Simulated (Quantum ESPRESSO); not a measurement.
# Be2C: band edges against volume

How do the gap and the masses of Be2C follow its volume? The cell was relaxed beforehand at this level; its volume lies 0.1 % over that of the starting entry.

Main program and level: Quantum ESPRESSO 7.5; DFT PBE, scalar-relativistic, plane waves, GBRV ultrasoft pseudopotentials.

The database entry behind the starting cell differs from later determinations by our own check (0.1 to 0.3 % short, probably kX units), so it need not match the best structure at ambient conditions.

## 1. Set-up

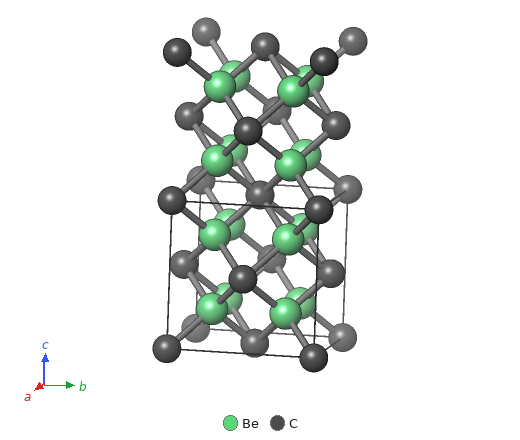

The starting structure, seen slightly off an axis (beryllium green, carbon dark grey). 1×1×2 cells are drawn. This picture shows the conventional cell, with its axes. Some periodic images of atoms are drawn too.

Coordinates:

```cif
data_structure
_symmetry_space_group_name_H-M 'P 1'
_symmetry_Int_Tables_number 1
_cell_length_a 3.0626
_cell_length_b 3.0626
_cell_length_c 3.0626
_cell_angle_alpha 60.000
_cell_angle_beta 60.000
_cell_angle_gamma 60.000
_cell_volume 20.31
loop_
_atom_site_label
_atom_site_type_symbol
_atom_site_fract_x
_atom_site_fract_y
_atom_site_fract_z
_atom_site_occupancy
Be1 Be 0.25000 0.25000 0.25000 1
Be2 Be 0.75000 0.75000 0.75000 1
C3 C 0.00000 0.00000 0.00000 1
```

## 2. Ground state

The ground state of the cell from which the strained cells are made.

Contents of scf.in:

```
&control
   calculation = 'scf'
   prefix = 'x'
   outdir = './tmp'
   pseudo_dir = './pseudo'
   tprnfor = .true.
   tstress = .true.
/
&system
   ibrav = 0
   nat = 3
   ntyp = 2
   ecutwfc = 45.0
   ecutrho = 270.0
   occupations = 'fixed'
   nbnd = 8
/
&electrons
   conv_thr = 1.0d-12
   mixing_beta = 0.7
   electron_maxstep = 100
/
ATOMIC_SPECIES
 Be      9.0122  Be.upf
 C      12.0110  C.upf
CELL_PARAMETERS angstrom
     0.000000000    2.165607280    2.165607280
     2.165607280    0.000000000    2.165607280
     2.165607280    2.165607280    0.000000000
ATOMIC_POSITIONS crystal
 Be     0.250000000   0.250000000   0.250000000
 Be     0.750000000   0.750000000   0.750000000
 C      0.000000000   0.000000000   0.000000000
K_POINTS automatic
 8 8 8 0 0 0
```

Launch:

```console
$ OMP_NUM_THREADS=1 mpirun -n 4 pw.x -nk 4 -in scf.in > scf.out
```

The program printed:

```text
Program PWSCF v.7.5

     This program is part of the open-source Quantum ESPRESSO suite
     for quantum simulation of materials; please cite
         "P. Giannozzi et al., J. Phys.:Condens. Matter 21 395502 (2009);
         "P. Giannozzi et al., J. Phys.:Condens. Matter 29 465901 (2017);
         "P. Giannozzi et al., J. Chem. Phys. 152 154105 (2020);
     in publications or presentations arising from this work. More details at

     Message from routine setup:
[...]
Total force =     0.000000     Total SCF correction =     0.000000

     Computing stress (Cartesian axis) and pressure

          total   stress  (Ry/bohr**3)                   (kbar)     P=        0.00
   0.00000000  -0.00000000   0.00000000            0.00       -0.00        0.00
   0.00000000   0.00000000   0.00000000            0.00        0.00        0.00
  -0.00000000   0.00000000   0.00000000           -0.00        0.00        0.00

     Writing all to output data dir ./tmp/x.save/ :
     XML data file, charge density, pseudopotentials, collected wavefunctions

   JOB DONE.
[key lines of the parts left out:]
!    total energy              =     -68.03484904 Ry
convergence has been achieved in  14 iterations
```

The job ended after 2.2 s (4 MPI ranks of Arm Neoverse V1, shared host; peak memory 0.08 GiB).

This step gave:

* free energy: -925.6613 eV
* energy per atom: -308.5538 eV
* volume per atom: 6.771 Å³
* pressure: 0 GPa
* gap on the ground-state mesh: 1.173 eV

At this level the gap is 1.17 eV on the k-mesh of the self-consistent run, which can miss the band edges.

## 3. Cell, V/V0 = 1

The unstrained member of the series.

Edit scf.in of step 2 so:

```diff
@@ -14,7 +14,8 @@
    ecutrho = 270.0
-   occupations = 'fixed'
-   nbnd = 8
+   occupations = 'smearing'
+   smearing = 'gaussian'
+   degauss = 0.001
 /
 &electrons
-   conv_thr = 1.0d-12
+   conv_thr = 1.0d-10
    mixing_beta = 0.7
```

The program printed:

```text
[banner, memory and clock lines left out]
Program PWSCF v.7.5

     Message from routine setup:
     using ibrav=0 with symmetry is DISCOURAGED, use correct ibrav instead

     G-vector sticks info

     bravais-lattice index     =            0
     lattice parameter (alat)  =       5.7875  a.u.
     unit-cell volume          =     137.0774 (a.u.)^3
     number of atoms/cell      =            3
     number of atomic types    =            2
[...]
Total force =     0.000000     Total SCF correction =     0.000000

     Computing stress (Cartesian axis) and pressure

          total   stress  (Ry/bohr**3)                   (kbar)     P=       -0.00
  -0.00000001  -0.00000000  -0.00000000           -0.00       -0.00       -0.00
  -0.00000000  -0.00000001  -0.00000000           -0.00       -0.00       -0.00
  -0.00000000  -0.00000000  -0.00000001           -0.00       -0.00       -0.00

     XML data file, charge density, pseudopotentials, collected wavefunctions
[key lines of the parts left out:]
!    total energy              =     -68.03484904 Ry
the Fermi energy is    11.0751 ev
convergence has been achieved in  10 iterations
```

Elapsed: 2 s, on 4 MPI ranks; peak memory 0.08 GiB.

The pressure is 0.00 GPa.

The run ends at a pressure of 0.00 GPa.

## 4. Band edges, V/V0 = 1

Central differences along 13 directions give the curvature at each extremum. Two step lengths are used, which the caption names.

Contents of bands.in:

```
&control
  verbosity = 'high'
   calculation = 'bands'
   prefix = 'x'
   outdir = './tmp'
   pseudo_dir = './pseudo'
/
&system
  nbnd = 15
   ibrav = 0
   nat = 3
   ntyp = 2
   ecutwfc = 45.0
   ecutrho = 270.0
   occupations = 'smearing'
   smearing = 'gaussian'
   degauss = 0.001
/
&electrons
  diago_full_acc = .true.
  diago_thr_init = 1.0d-9
   conv_thr = 1.0d-10
   mixing_beta = 0.7
   electron_maxstep = 100
/
ATOMIC_SPECIES
 Be      9.0122  Be.upf
 C      12.0110  C.upf
CELL_PARAMETERS angstrom
     0.000000000    2.165607280    2.165607280
     2.165607280    0.000000000    2.165607280
     2.165607280    2.165607280    0.000000000
ATOMIC_POSITIONS crystal
 Be     0.250000000   0.250000000   0.250000000
 Be     0.750000000   0.750000000   0.750000000
 C      0.000000000   0.000000000   0.000000000
K_POINTS crystal
 106
   0.000000000 -0.500000000 -0.500000000 1
   0.000000000 -0.486213316 -0.486213316 1
   0.013786684 -0.500000000 -0.486213316 1
   0.013786684 -0.486213316 -0.500000000 1
   0.009748658 -0.490251342 -0.480502684 1
  -0.009748658 -0.490251342 -0.500000000 1
   0.009748658 -0.480502684 -0.490251342 1
  -0.009748658 -0.500000000 -0.490251342 1
      [... 98 more points cut here ...]
```

Launch:

```console
$ OMP_NUM_THREADS=1 mpirun -n 4 pw.x -nk 4 -in bands.in > bands.out
```

The program printed:

```text
[banner, memory and clock lines left out]
Program PWSCF v.7.5

     Atomic positions and unit cell read from directory:
     ./tmp/x.save/

     Message from routine setup:
     using ibrav=0 with symmetry is DISCOURAGED, use correct ibrav instead

     G-vector sticks info

     bravais-lattice index     =            0
     lattice parameter (alat)  =       5.7875  a.u.
     unit-cell volume          =     137.0774 (a.u.)^3
     number of atoms/cell      =            3
     number of atomic types    =            2
     number of electrons       =        12.00
[...]
-89.3754 -89.3634  -1.3583   3.2875   5.3112   5.3205  11.2401  15.7987
    23.2632  23.2972  25.3098  26.2095  26.2363  30.1091  30.8377

          k =-0.7071 0.0000 0.0195 (   692 PWs)   bands (ev):

   -89.3754 -89.3634  -1.3583   3.2875   5.3112   5.3205  11.2401  15.7987
    23.2632  23.2972  25.3098  26.2095  26.2363  30.1091  30.8377

     [... levels at further points cut ...]
          k = 0.0084-0.0084-0.0084 (   725 PWs)   bands (ev):

   -89.3881 -89.3518  -4.9629  10.0165  10.0357  10.0357  14.1985  14.1985
    14.2087  16.8085  23.2088  23.2088  23.2383  26.7411  26.7411

     XML data file, pseudopotentials, collected wavefunctions
```

The job ended after 2.5 s (4 MPI ranks; peak memory 0.08 GiB).

Principal masses from central differences at 0.008 and 0.03 1/Å; none where several bands meet, where no mass tensor could be fitted or where the gap at the point is too small for a parabola; 0.04 and 0.08 1/Å away from Γ, extrapolated to zero step, since the plane-wave count jumps with k. Band extrema:

```tsv
band	point	k1	k2	k3	valleys in the zone	degeneracy	E - E_VBM (eV)	direct gap there (eV)	m1 (m_e)	m2 (m_e)	m3 (m_e)	DOS mass of one valley (m_e)	conductivity mass (m_e)	non-parabolicity (1/eV)
conduction	X	0	-0.5	-0.5	3	1	1.173	5.888	0.233	0.233	0.693	0.335	0.299	-
valence	Γ	0	0	0	1	3	0	4.151	-	-	-	-	-	-
```

The gap is 1.173 eV.

## 5. Cell, V/V0 = 0.98

The volume is imposed; shape and ions relax where symmetry leaves them free.

The cell differs from the one that the last finished run ended in (a 3.063 → 3.042 Å, b 3.063 → 3.042 Å, c 3.063 → 3.042 Å).

Edit scf.in of step 3 so:

```diff
@@ -27,5 +27,5 @@
 CELL_PARAMETERS angstrom
-     0.000000000    2.165607280    2.165607280
-     2.165607280    0.000000000    2.165607280
-     2.165607280    2.165607280    0.000000000
+     0.000000000    2.151072565    2.151072565
+     2.151072565    0.000000000    2.151072565
+     2.151072565    2.151072565    0.000000000
 ATOMIC_POSITIONS crystal
```

Launch:

```console
$ OMP_NUM_THREADS=1 mpirun -n 4 pw.x -nk 4 -in scf.in > scf.out
```

The program printed:

```text
[banner, memory and clock lines left out]
Program PWSCF v.7.5

     Message from routine setup:
     using ibrav=0 with symmetry is DISCOURAGED, use correct ibrav instead

     G-vector sticks info

     bravais-lattice index     =            0
     lattice parameter (alat)  =       5.7487  a.u.
     unit-cell volume          =     134.3358 (a.u.)^3
     number of atoms/cell      =            3
     number of atomic types    =            2
[...]
Total force =     0.000000     Total SCF correction =     0.000000

     Computing stress (Cartesian axis) and pressure

          total   stress  (Ry/bohr**3)                   (kbar)     P=       42.27
   0.00028737   0.00000000  -0.00000000           42.27        0.00       -0.00
   0.00000000   0.00028737  -0.00000000            0.00       42.27       -0.00
  -0.00000000  -0.00000000   0.00028737           -0.00       -0.00       42.27

     XML data file, charge density, pseudopotentials, collected wavefunctions
[key lines of the parts left out:]
!    total energy              =     -68.03442810 Ry
the Fermi energy is    10.9173 ev
convergence has been achieved in  10 iterations
```

The job ended after 2 s (4 MPI ranks; peak memory 0.16 GiB).

The pressure is 4.23 GPa.

The run ends at a pressure of 4.23 GPa.

## 6. Band edges, V/V0 = 0.98

Contents of bands.in:

```
&control
  verbosity = 'high'
   calculation = 'bands'
   prefix = 'x'
   outdir = './tmp'
   pseudo_dir = './pseudo'
/
&system
  nbnd = 15
   ibrav = 0
   nat = 3
   ntyp = 2
   ecutwfc = 45.0
   ecutrho = 270.0
   occupations = 'smearing'
   smearing = 'gaussian'
   degauss = 0.001
/
&electrons
  diago_full_acc = .true.
  diago_thr_init = 1.0d-9
   conv_thr = 1.0d-10
   mixing_beta = 0.7
   electron_maxstep = 100
/
ATOMIC_SPECIES
 Be      9.0122  Be.upf
 C      12.0110  C.upf
CELL_PARAMETERS angstrom
     0.000000000    2.151072565    2.151072565
     2.151072565    0.000000000    2.151072565
     2.151072565    2.151072565    0.000000000
ATOMIC_POSITIONS crystal
 Be     0.250000000   0.250000000   0.250000000
 Be     0.750000000   0.750000000   0.750000000
 C      0.000000000   0.000000000   0.000000000
K_POINTS crystal
 106
   0.000000000  0.500000000  0.500000000 1
   0.000000000  0.513694153  0.513694153 1
   0.013694153  0.500000000  0.513694153 1
   0.013694153  0.513694153  0.500000000 1
   0.009683229  0.509683229  0.519366457 1
  -0.009683229  0.509683229  0.500000000 1
   0.009683229  0.519366457  0.509683229 1
  -0.009683229  0.500000000  0.509683229 1
      [... 98 more points cut here ...]
```

Launch:

```console
$ OMP_NUM_THREADS=1 mpirun -n 4 pw.x -nk 4 -in bands.in > bands.out
```

The program printed:

```text
[banner, memory and clock lines left out]
Program PWSCF v.7.5

     Atomic positions and unit cell read from directory:
     ./tmp/x.save/

     Message from routine setup:
     using ibrav=0 with symmetry is DISCOURAGED, use correct ibrav instead

     G-vector sticks info

     bravais-lattice index     =            0
     lattice parameter (alat)  =       5.7487  a.u.
     unit-cell volume          =     134.3358 (a.u.)^3
     number of atoms/cell      =            3
     number of atomic types    =            2
     number of electrons       =        12.00
[...]
-89.0816 -89.0685  -1.2106   3.4583   5.4724   5.4819  11.4934  16.1828
    23.7259  23.7600  25.8597  26.6889  26.7143  30.6685  31.4298

          k = 0.7071 0.0000 0.0194 (   692 PWs)   bands (ev):

   -89.0816 -89.0685  -1.2106   3.4583   5.4724   5.4819  11.4934  16.1828
    23.7259  23.7600  25.8597  26.6889  26.7143  30.6685  31.4298

     [... levels at further points cut ...]
          k = 0.0084-0.0084-0.0084 (   700 PWs)   bands (ev):

   -89.0953 -89.0559  -4.8662  10.2610  10.2802  10.2802  14.4825  14.4825
    14.4929  17.2772  23.6125  23.6125  23.6426  27.1497  27.1497

     XML data file, pseudopotentials, collected wavefunctions
```

Wall time 2.5 s (4 MPI ranks); peak memory 0.16 GiB; 9.5 s of CPU time.

Principal masses from central differences at 0.008 and 0.03 1/Å; none where several bands meet, where no mass tensor could be fitted or where the gap at the point is too small for a parabola; 0.04 and 0.08 1/Å away from Γ, extrapolated to zero step, since the plane-wave count jumps with k. Band extrema:

```tsv
band	point	k1	k2	k3	valleys in the zone	degeneracy	E - E_VBM (eV)	direct gap there (eV)	m1 (m_e)	m2 (m_e)	m3 (m_e)	DOS mass of one valley (m_e)	conductivity mass (m_e)	non-parabolicity (1/eV)
conduction	X	0	0.5	0.5	3	1	1.182	5.98	0.232	0.232	0.695	0.335	0.299	-
valence	Γ	0	0	0	1	3	0	4.19	-	-	-	-	-	-
```

The gap is 1.182 eV, +9 meV against the first member of the series.

## 7. Cell, V/V0 = 1.02

The cell differs from the one that the last finished run ended in (a 3.042 → 3.083 Å, b 3.042 → 3.083 Å, c 3.042 → 3.083 Å).

Edit scf.in of step 5 so:

```diff
@@ -27,5 +27,5 @@
 CELL_PARAMETERS angstrom
-     0.000000000    2.151072565    2.151072565
-     2.151072565    0.000000000    2.151072565
-     2.151072565    2.151072565    0.000000000
+     0.000000000    2.179949468    2.179949468
+     2.179949468    0.000000000    2.179949468
+     2.179949468    2.179949468    0.000000000
 ATOMIC_POSITIONS crystal
```

Launch:

```console
$ OMP_NUM_THREADS=1 mpirun -n 4 pw.x -nk 4 -in scf.in > scf.out
```

The program printed:

```text
[banner, memory and clock lines left out]
Program PWSCF v.7.5

     Message from routine setup:
     using ibrav=0 with symmetry is DISCOURAGED, use correct ibrav instead

     G-vector sticks info

     bravais-lattice index     =            0
     lattice parameter (alat)  =       5.8259  a.u.
     unit-cell volume          =     139.8189 (a.u.)^3
     number of atoms/cell      =            3
     number of atomic types    =            2
[...]
Total force =     0.000000     Total SCF correction =     0.000000

     Computing stress (Cartesian axis) and pressure

          total   stress  (Ry/bohr**3)                   (kbar)     P=      -38.63
  -0.00026262   0.00000000   0.00000000          -38.63        0.00        0.00
   0.00000000  -0.00026262   0.00000000            0.00      -38.63        0.00
   0.00000000   0.00000000  -0.00026262            0.00        0.00      -38.63

     XML data file, charge density, pseudopotentials, collected wavefunctions
[key lines of the parts left out:]
!    total energy              =     -68.03451427 Ry
the Fermi energy is    10.6456 ev
convergence has been achieved in  10 iterations
```

It took 2 s on 4 MPI ranks; peak memory 0.16 GiB.

The pressure is -3.86 GPa.

The run ends at a pressure of -3.86 GPa.

## 8. Band edges, V/V0 = 1.02

Contents of bands.in:

```
&control
  verbosity = 'high'
   calculation = 'bands'
   prefix = 'x'
   outdir = './tmp'
   pseudo_dir = './pseudo'
/
&system
  nbnd = 15
   ibrav = 0
   nat = 3
   ntyp = 2
   ecutwfc = 45.0
   ecutrho = 270.0
   occupations = 'smearing'
   smearing = 'gaussian'
   degauss = 0.001
/
&electrons
  diago_full_acc = .true.
  diago_thr_init = 1.0d-9
   conv_thr = 1.0d-10
   mixing_beta = 0.7
   electron_maxstep = 100
/
ATOMIC_SPECIES
 Be      9.0122  Be.upf
 C      12.0110  C.upf
CELL_PARAMETERS angstrom
     0.000000000    2.179949468    2.179949468
     2.179949468    0.000000000    2.179949468
     2.179949468    2.179949468    0.000000000
ATOMIC_POSITIONS crystal
 Be     0.250000000   0.250000000   0.250000000
 Be     0.750000000   0.750000000   0.750000000
 C      0.000000000   0.000000000   0.000000000
K_POINTS crystal
 106
   0.000000000  0.500000000  0.500000000 1
   0.000000000  0.513877989  0.513877989 1
   0.013877989  0.500000000  0.513877989 1
   0.013877989  0.513877989  0.500000000 1
   0.009813220  0.509813220  0.519626441 1
  -0.009813220  0.509813220  0.500000000 1
   0.009813220  0.519626441  0.509813220 1
  -0.009813220  0.500000000  0.509813220 1
      [... 98 more points cut here ...]
```

Launch:

```console
$ OMP_NUM_THREADS=1 mpirun -n 4 pw.x -nk 4 -in bands.in > bands.out
```

The program printed:

```text
[banner, memory and clock lines left out]
Program PWSCF v.7.5

     Atomic positions and unit cell read from directory:
     ./tmp/x.save/

     Message from routine setup:
     using ibrav=0 with symmetry is DISCOURAGED, use correct ibrav instead

     G-vector sticks info

     bravais-lattice index     =            0
     lattice parameter (alat)  =       5.8259  a.u.
     unit-cell volume          =     139.8189 (a.u.)^3
     number of atoms/cell      =            3
     number of atomic types    =            2
     number of electrons       =        12.00
[...]
-89.6611 -89.6500  -1.5008   3.1234   5.1556   5.1647  10.9955  15.4283
    22.8161  22.8499  24.7788  25.7462  25.7740  29.5685  30.2664

          k = 0.7071 0.0000 0.0196 (   720 PWs)   bands (ev):

   -89.6611 -89.6500  -1.5008   3.1234   5.1556   5.1647  10.9955  15.4283
    22.8161  22.8499  24.7788  25.7462  25.7740  29.5685  30.2664

     [... levels at further points cut ...]
          k = 0.0085-0.0085-0.0085 (   725 PWs)   bands (ev):

   -89.6727 -89.6393  -5.0550   9.7809   9.8002   9.8002  13.9240  13.9240
    13.9341  16.3556  22.8184  22.8184  22.8473  26.3462  26.3462

     XML data file, pseudopotentials, collected wavefunctions
```

Wall time 2.6 s (4 MPI ranks); peak memory 0.16 GiB.

Principal masses from central differences at 0.008 and 0.03 1/Å; none where several bands meet, where no mass tensor could be fitted or where the gap at the point is too small for a parabola; 0.04 and 0.08 1/Å away from Γ, extrapolated to zero step, since the plane-wave count jumps with k. Band extrema:

```tsv
band	point	k1	k2	k3	valleys in the zone	degeneracy	E - E_VBM (eV)	direct gap there (eV)	m1 (m_e)	m2 (m_e)	m3 (m_e)	DOS mass of one valley (m_e)	conductivity mass (m_e)	non-parabolicity (1/eV)
conduction	X	0	0.5	0.5	3	1	1.164	5.799	0.233	0.233	0.69	0.334	0.299	-
valence	Γ	0	0	0	1	3	0	4.112	-	-	-	-	-	-
```

The gap is 1.164 eV, -9 meV against the first member of the series.

## 9. Cell, V/V0 = 0.96

The cell differs from the one that the last finished run ended in (a 3.083 → 3.021 Å, b 3.083 → 3.021 Å, c 3.083 → 3.021 Å).

Edit scf.in of step 7 so:

```diff
@@ -27,5 +27,5 @@
 CELL_PARAMETERS angstrom
-     0.000000000    2.179949468    2.179949468
-     2.179949468    0.000000000    2.179949468
-     2.179949468    2.179949468    0.000000000
+     0.000000000    2.136338729    2.136338729
+     2.136338729    0.000000000    2.136338729
+     2.136338729    2.136338729    0.000000000
 ATOMIC_POSITIONS crystal
```

Launch:

```console
$ OMP_NUM_THREADS=1 mpirun -n 4 pw.x -nk 4 -in scf.in > scf.out
```

The program printed:

```text
[banner, memory and clock lines left out]
Program PWSCF v.7.5

     Message from routine setup:
     using ibrav=0 with symmetry is DISCOURAGED, use correct ibrav instead

     G-vector sticks info

     bravais-lattice index     =            0
     lattice parameter (alat)  =       5.7093  a.u.
     unit-cell volume          =     131.5943 (a.u.)^3
     number of atoms/cell      =            3
     number of atomic types    =            2
[...]
Total force =     0.000000     Total SCF correction =     0.000000

     Computing stress (Cartesian axis) and pressure

          total   stress  (Ry/bohr**3)                   (kbar)     P=       88.60
   0.00060227   0.00000000   0.00000000           88.60        0.00        0.00
   0.00000000   0.00060227   0.00000000            0.00       88.60        0.00
   0.00000000   0.00000000   0.00060227            0.00        0.00       88.60

     XML data file, charge density, pseudopotentials, collected wavefunctions
[key lines of the parts left out:]
!    total energy              =     -68.03318862 Ry
the Fermi energy is    11.0943 ev
convergence has been achieved in  10 iterations
```

The job ended after 1.9 s (4 MPI ranks; peak memory 0.16 GiB; 7.5 s of CPU time).

The pressure is 8.86 GPa.

The run ends at a pressure of 8.86 GPa.

(Continued in part 2 of 3.)

[Launcher and loader lines and one remark on files are left out of these logs.]

[Logs are printed without paths, hosts, clocks, repeated set-up lines and the standing remarks that a program may print on its own settings, such as how far it seeks lower states.]

[Hosts, paths, dates, database ids (printed as entryN), source tags and the programs' standing remarks are cut or masked in the printed files.]
